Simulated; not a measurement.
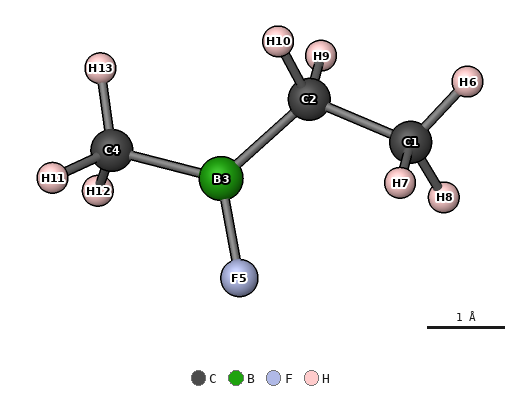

*The starting structure (ball-and-stick view, seen at a tilt; atoms are numbered from 1 in the order of the input).*

# C$_{3}$H$_{8}$BF: molecular dynamics (part 1 of 2)

The run: molecular dynamics of C$_{3}$H$_{8}$BF, SMILES CCB(C)F. Method and program: RKS r2SCAN/6-31G*.

The geometry comes from this level: PBE0-D4/def2-TZVP. Figures and captions count atoms from 1; the log counts them from 0 in places.

**Input**
```yaml
crystal:
  periodic: [false, false, false]
  atoms:
    - {symbol: C, position_ang: [-1.043241, 1.695030, -0.080663]}
    - {symbol: C, position_ang: [0.018831, 0.706196, 0.379157]}
    - {symbol: B, position_ang: [0.039810, -0.690065, -0.326806]}
    - {symbol: C, position_ang: [1.038593, -1.846650, 0.005930]}
    - {symbol: F, position_ang: [-0.858985, -0.928393, -1.288943]}
    - {symbol: H, position_ang: [-0.981414, 2.639935, 0.463966]}
    - {symbol: H, position_ang: [-0.942171, 1.918111, -1.145118]}
    - {symbol: H, position_ang: [-2.048290, 1.292965, 0.065376]}
    - {symbol: H, position_ang: [-0.060296, 0.519742, 1.459886]}
    - {symbol: H, position_ang: [1.025890, 1.134542, 0.270857]}
    - {symbol: H, position_ang: [1.586111, -2.142618, -0.895593]}
    - {symbol: H, position_ang: [0.484436, -2.737294, 0.322890]}
    - {symbol: H, position_ang: [1.761127, -1.596301, 0.783762]}
basis:
  gaussian: {orbitals: "6-31G*"}
hamiltonian: {xc: {name: r2SCAN}}
md: {timestep: 2 fs, n_steps: 20, ensemble: nvt_langevin, temperature: 1000, initial_velocities: maxwell_boltzmann, friction: 0.01, seed: 380}
```

Hardware: 4 threads of Intel Xeon @ 2.60GHz, 23 GiB of memory available, shared host.

Launched with:
```bash
dft run in.yaml --threads 4 --pin off --events-out ev --progress --plain --max-ram 10444MiB
```

**Output**
```
Functional definition: r2SCAN
  name "r2SCAN"
  cite "Furness, Kaplan, Ning, Perdew & Sun, J. Phys. Chem. Lett. 11, 8208 (2020) doi:10.1021/acs.jpclett.0c02405"
  cite "Furness, Kaplan, Ning, Perdew & Sun, J. Phys. Chem. Lett. 11, 9248 (2020) doi:10.1021/acs.jpclett.0c03077"
  parent r2scan
  parameter k0 = 0.174
  parameter k1 = 0.065
  parameter a1 = 4.9479
  exchange = r2scan_x(k0 = k0, k1 = k1, a1 = a1)
  correlation = r2scan_c
1126 factors; their error is unknown
mean field evaluation 1: about -6623.6724 eV, gradient 6.4e1 eV
mean field evaluation 2: about -6619.8496 eV, gradient 7.3e1 eV
mean field evaluation 4: about -6632.9184 eV, gradient 2.4e0 eV
mean field evaluation 8: about -6632.9441 eV, gradient 7.2e-2 eV
mean field evaluation 16: about -6632.8642 eV, gradient 1.3e-4 eV
mean field -6632.86423122 eV, -243.7532645804 hartree, gradient 1.3e-5 eV, S^2 0.000000; 0 other end points of the search recorded, 0 dependent functions left out
the calculation of the forces begins
reference -6632.86423841 eV, -243.7532648447 hartree; 20, 20 occupied and 71, 71 virtual orbitals, 1126 factors
md step     0: t =     0.00 fs  T =   923.1 K  F+E_penalty+E_count = -6632.86423122 eV  E_kin = 1.551120 eV  (27 SCF iters)
these checks for a lower state are left out or cut short: starts, cluster_reference, orbital_swaps, neighbouring_geometries, increment
1126 factors; their error is unknown
mean field -6632.08241666 eV, -243.7245334252 hartree, gradient 1.8e-5 eV, S^2 0.000000; 0 other end points of the search recorded, 0 dependent functions left out
[... from here on the field's lines of each further geometry are left out, up to the last ...]
md step     1: t =     2.00 fs  T =   678.2 K  F+E_penalty+E_count = -6632.08241666 eV  E_kin = 1.139687 eV  (28 SCF iters)
md step     2: t =     4.00 fs  T =   524.5 K  F+E_penalty+E_count = -6632.10271618 eV  E_kin = 0.881386 eV  (28 SCF iters)
md step     3: t =     6.00 fs  T =   423.9 K  F+E_penalty+E_count = -6631.68937112 eV  E_kin = 0.712319 eV  (28 SCF iters)
md step     4: t =     8.00 fs  T =   420.9 K  F+E_penalty+E_count = -6631.56082980 eV  E_kin = 0.707225 eV  (28 SCF iters)
md step     5: t =    10.00 fs  T =   867.9 K  F+E_penalty+E_count = -6632.32978840 eV  E_kin = 1.458437 eV  (28 SCF iters)
md step     6: t =    12.00 fs  T =   869.5 K  F+E_penalty+E_count = -6632.26447265 eV  E_kin = 1.461031 eV  (29 SCF iters)
md step     7: t =    14.00 fs  T =   676.8 K  F+E_penalty+E_count = -6631.80829877 eV  E_kin = 1.137265 eV  (28 SCF iters)
md step     8: t =    16.00 fs  T =   680.1 K  F+E_penalty+E_count = -6631.85722461 eV  E_kin = 1.142759 eV  (28 SCF iters)
md step     9: t =    18.00 fs  T =   460.4 K  F+E_penalty+E_count = -6631.29051267 eV  E_kin = 0.773663 eV  (28 SCF iters)
md step    10: t =    20.00 fs  T =   630.0 K  F+E_penalty+E_count = -6631.68929615 eV  E_kin = 1.058601 eV  (28 SCF iters)
md step    11: t =    22.00 fs  T =   904.9 K  F+E_penalty+E_count = -6632.24981849 eV  E_kin = 1.520616 eV  (28 SCF iters)
md step    12: t =    24.00 fs  T =   782.5 K  F+E_penalty+E_count = -6631.83931295 eV  E_kin = 1.314869 eV  (29 SCF iters)
md step    13: t =    26.00 fs  T =   742.8 K  F+E_penalty+E_count = -6631.93567530 eV  E_kin = 1.248197 eV  (28 SCF iters)
md step    14: t =    28.00 fs  T =   496.7 K  F+E_penalty+E_count = -6631.49726697 eV  E_kin = 0.834720 eV  (28 SCF iters)
md step    15: t =    30.00 fs  T =   545.9 K  F+E_penalty+E_count = -6631.56246611 eV  E_kin = 0.917378 eV  (29 SCF iters)
md step    16: t =    32.00 fs  T =   827.7 K  F+E_penalty+E_count = -6632.11815118 eV  E_kin = 1.390818 eV  (28 SCF iters)
md step    17: t =    34.00 fs  T =   877.1 K  F+E_penalty+E_count = -6632.13919508 eV  E_kin = 1.473927 eV  (28 SCF iters)
md step    18: t =    36.00 fs  T =   787.4 K  F+E_penalty+E_count = -6631.78197020 eV  E_kin = 1.323204 eV  (28 SCF iters)
md step    19: t =    38.00 fs  T =   744.6 K  F+E_penalty+E_count = -6631.73164683 eV  E_kin = 1.251152 eV  (46 SCF iters)
the calculation of the forces begins
reference -6631.27966747 eV, -243.6950329369 hartree; 20, 20 occupied and 71, 71 virtual orbitals, 1126 factors
1126 factors; their error is unknown
mean field evaluation 192: about -6617.4968 eV, gradient 7.4e1 eV
mean field -6631.27966024 eV, -243.6950326709 hartree, gradient 1.9e-5 eV, S^2 0.000000; 1 other end points of the search recorded, 0 dependent functions left out
the calculation of the forces begins
reference -6631.27966747 eV, -243.6950329369 hartree; 20, 20 occupied and 71, 71 virtual orbitals, 1126 factors
md step    20: t =    40.00 fs  T =   507.7 K  F+E_penalty+E_count = -6631.27966024 eV  E_kin = 0.853168 eV  (46 SCF iters)
```

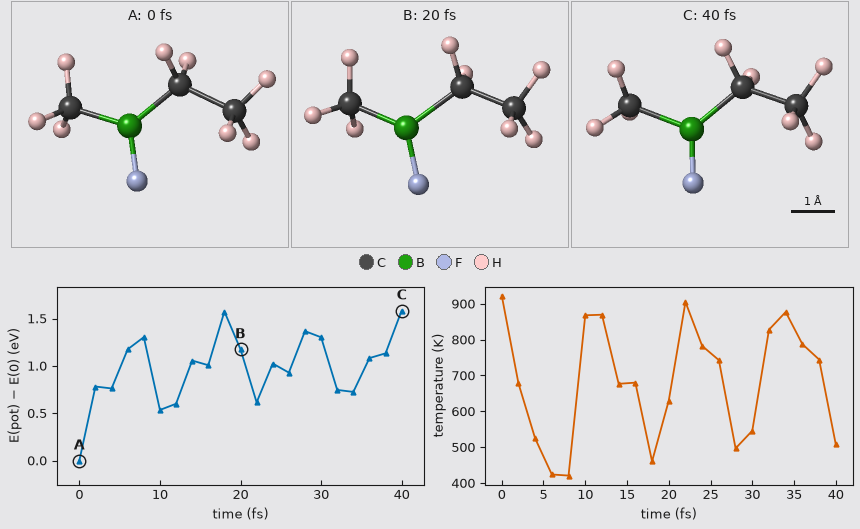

*Frames of the molecular dynamics (ball-and-stick, seen at a tilt) above the curves, on which the letters mark them.*

The trajectory kept here has 21 frames over 40 fs. The temperature starts at 923 K, ranges from 421 to 923 K and averages 713 K over the second half. The potential energy ends 1.585 eV above its first value. After an unweighted best fit of the last frame on the first, the root-mean-square displacement is 0.40 Å, and H13 has moved furthest (0.90 Å).

```
Total energy: -6631.27966747 eV, -243.6950329369 hartree
Atom 0 at    -0.804929     1.993367     0.035019 Å, force     1.286041     0.651704     0.614861 eV/Å
Atom 1 at     0.129511     0.822725     0.429940 Å, force    -1.812175    -1.302278     0.524525 eV/Å
Atom 2 at     0.027205    -0.536504    -0.343521 Å, force     3.251531    -0.576405     1.166569 eV/Å
Atom 3 at     1.234717    -1.628950    -0.211293 Å, force    -2.431152    -0.793162     1.653691 eV/Å
Atom 4 at    -0.957001    -0.944976    -1.060028 Å, force    -2.475528    -0.167742    -1.347563 eV/Å
Atom 5 at    -0.421847     2.941400     0.554049 Å, force    -1.274630    -1.134861    -0.159892 eV/Å
Atom 6 at    -0.799746     2.298052    -1.026872 Å, force     0.276110    -0.628870     0.044764 eV/Å
Atom 7 at    -1.825523     1.633402     0.252294 Å, force     0.145288     0.861619     0.280576 eV/Å
Atom 8 at    -0.026432     0.476649     1.507007 Å, force    -0.758522     0.371676    -0.766808 eV/Å
Atom 9 at     1.160481     0.941826     0.594852 Å, force     1.897040     1.266048    -0.609279 eV/Å
Atom 10 at     1.394277    -2.224407    -1.081073 Å, force    -1.380751    -1.440273    -1.027174 eV/Å
Atom 11 at     0.859271    -2.380762     0.746241 Å, force     1.984513     2.060737    -2.460227 eV/Å
Atom 12 at     2.211734    -1.222226    -0.353154 Å, force     1.292236     0.831805     2.085959 eV/Å
Dipole moment:     0.101166     0.100347     0.089687 e Å
```

**Trajectory as extended XYZ (Å, eV, eV/Å), 16 of the 21 frames kept, from step=0 to step=20**
```
13
Properties=species:S:1:pos:R:3:forces:R:3 step=0 time_fs=0.0 energy=-6632.86423 temperature=923.1
C    -1.0432    1.6950   -0.0807   -0.0457   0.0390  -0.0218
C     0.0188    0.7062    0.3792    0.0787  -0.0814   0.0297
B     0.0398   -0.6901   -0.3268    0.0406   0.0370   0.0568
C     1.0386   -1.8466    0.0059    0.0034   0.0169   0.0118
F    -0.8590   -0.9284   -1.2889   -0.2274  -0.0288  -0.2267
H    -0.9814    2.6399    0.4640   -0.0014   0.1435   0.0729
H    -0.9422    1.9181   -1.1451    0.0179   0.0229  -0.1505
H    -2.0483    1.2930    0.0654   -0.1374  -0.0647   0.0196
H    -0.0603    0.5197    1.4599   -0.0117  -0.0007   0.1574
H     1.0259    1.1345    0.2709    0.1342   0.0820  -0.0026
H     1.5861   -2.1426   -0.8956    0.0740  -0.0549  -0.0924
H     0.4844   -2.7373    0.3229   -0.0418  -0.1177   0.0365
H     1.7611   -1.5963    0.7838    0.1167   0.0070   0.1093
13
Properties=species:S:1:pos:R:3:forces:R:3 step=1 time_fs=2.0 energy=-6632.08242 temperature=678.2
C    -1.0329    1.7195   -0.0703   -1.3570  -1.9041   0.2069
C     0.0298    0.6690    0.3767   -1.3579   1.7535  -0.5839
B     0.0277   -0.6727   -0.3430    0.9142  -1.3767   0.2694
C     1.0616   -1.8382   -0.0038    1.8238   3.8973  -4.0745
F    -0.8755   -0.9262   -1.2766   -0.5804  -0.0979  -0.6624
H    -0.9710    2.6477    0.4793    0.0636   0.4143   0.1882
H    -0.9653    1.8896   -1.1279    0.2133   0.4474  -0.7696
H    -2.0972    1.2880    0.0518    1.4532   0.6067   0.0995
H    -0.1478    0.5275    1.4198    0.2413  -0.4247   1.2549
H     1.0187    1.0910    0.2833    0.7463   0.2995   0.1205
H     1.5378   -2.2532   -0.9772   -0.0672   0.9735   1.5970
H     0.5905   -2.6224    0.3093   -3.7003  -5.2102   1.8944
H     1.6875   -1.6386    0.8244    1.6072   0.6215   0.4596
13
Properties=species:S:1:pos:R:3:forces:R:3 step=3 time_fs=6.0 energy=-6631.68937 temperature=423.9
C    -1.0274    1.7461   -0.0469    0.8772  -0.3935  -1.2231
C     0.0357    0.6273    0.3679   -1.6629   4.1628   2.1753
B     0.0144   -0.6414   -0.3732    1.6028  -3.2646   0.3507
C     1.1147   -1.7917   -0.0461   -2.7985  -2.8790   1.7672
F    -0.9101   -0.9192   -1.2558   -0.9908  -0.2398  -1.1977
H    -0.9696    2.7151    0.5129    0.2508  -0.7776  -0.4654
H    -0.9735    1.9034   -1.1573    0.2197   0.3968   0.7916
H    -2.0299    1.3541    0.0610   -0.4682  -0.2534   0.4312
H    -0.2608    0.4919    1.4611    1.0974  -0.3598  -0.8934
H     1.0661    1.0227    0.2955   -0.1935   0.0652   0.4779
H     1.4651   -2.3499   -0.9505    0.8809   0.8282   0.7593
H     0.4814   -2.7949    0.4038    0.7740   2.5501  -1.1170
H     1.6992   -1.6501    0.9183    0.4111   0.1645  -1.8566
13
Properties=species:S:1:pos:R:3:forces:R:3 step=4 time_fs=8.0 energy=-6631.56083 temperature=420.9
C    -1.0196    1.7574   -0.0381    2.9632   0.5211  -1.5426
C     0.0342    0.6278    0.3728   -1.4391   3.8616   2.3300
B     0.0182   -0.6363   -0.3818    1.4360  -3.1257   0.2356
C     1.1324   -1.7790   -0.0637   -3.8258  -1.8868   3.3588
F    -0.9297   -0.9169   -1.2455   -0.7991  -0.2585  -1.0510
H    -0.9609    2.7337    0.5131    0.3941  -0.8186  -0.4255
H    -0.9490    1.9292   -1.1572   -0.0001   0.1972   1.1252
H    -1.9685    1.3881    0.1137   -2.4858  -1.0257   0.4608
H    -0.2660    0.4499    1.4709    1.1028  -0.1759  -1.1579
H     1.0824    0.9843    0.3140   -0.3147   0.1912   0.5123
H     1.4720   -2.3335   -0.8893    1.5310  -0.3768  -1.2547
H     0.4372   -2.7857    0.4010    1.2274   2.7638  -1.0994
H     1.7491   -1.6352    0.8676    0.2101   0.1332  -1.4919
13
Properties=species:S:1:pos:R:3:forces:R:3 step=5 time_fs=10.0 energy=-6632.32979 temperature=867.9
C    -1.0004    1.7723   -0.0357    0.5771  -1.0482  -0.4367
C     0.0318    0.6417    0.3821   -1.1929   2.6410   0.9229
B     0.0285   -0.6401   -0.3878    1.0250  -2.1202  -0.0227
C     1.1370   -1.7748   -0.0692   -3.3040  -1.6051   1.2807
F    -0.9531   -0.9145   -1.2353   -0.3387  -0.2777  -0.6454
H    -0.9333    2.7220    0.4982    0.5003   0.0334   0.1453
H    -0.9240    1.9651   -1.1246   -0.1801   0.0274   0.4173
H    -2.0013    1.3947    0.1915   -0.1625  -0.0802  -0.2851
H    -0.2282    0.3991    1.4335    0.5594  -0.0872  -0.0915
H     1.0773    0.9546    0.3506    0.1923   0.5066   0.3755
H     1.5558   -2.3249   -0.8806    0.8527  -0.0442  -0.9881
H     0.4462   -2.6677    0.3505    1.0474   1.7094  -0.5455
H     1.8207   -1.6090    0.7579    0.4240   0.3451  -0.1264
```

Timing: the run behind this (13 atoms in its input) took 24 s (wall time) on 4 threads of Intel Xeon at 2.6 GHz. The machine was shared with other jobs. The program was a development build.
